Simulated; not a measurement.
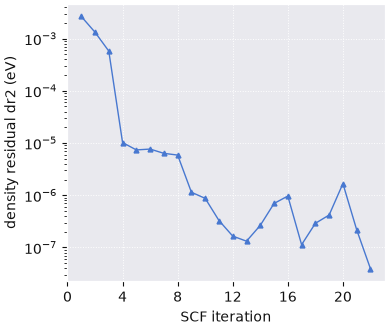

The plot shows the SCF iterations of a calculation: density residual dr2. The run starts from the density of an earlier run. dr2 is the charge part; the magnetisation has a residual of its own.

System: TbGe$_{2}$Ru$_{2}$ (I4/mmm, 5 atoms in the cell).
Method: DFT, PAW plane waves, r2SCAN; cutoff 500 eV, 5×5×6 k-mesh, cold smearing of 0.1746 eV, collinear spins.

Question: Was self-consistency reached?

Answer: The run converged; it took 22 iterations. The residual falls unevenly and jumps up by a factor of two or more 4 times on the way down. The state reached needn't be the lowest one.

Run time: the run behind this (5 atoms in its input) took 6.2 min (wall time) on one thread (processor not recorded). The program was a development build.
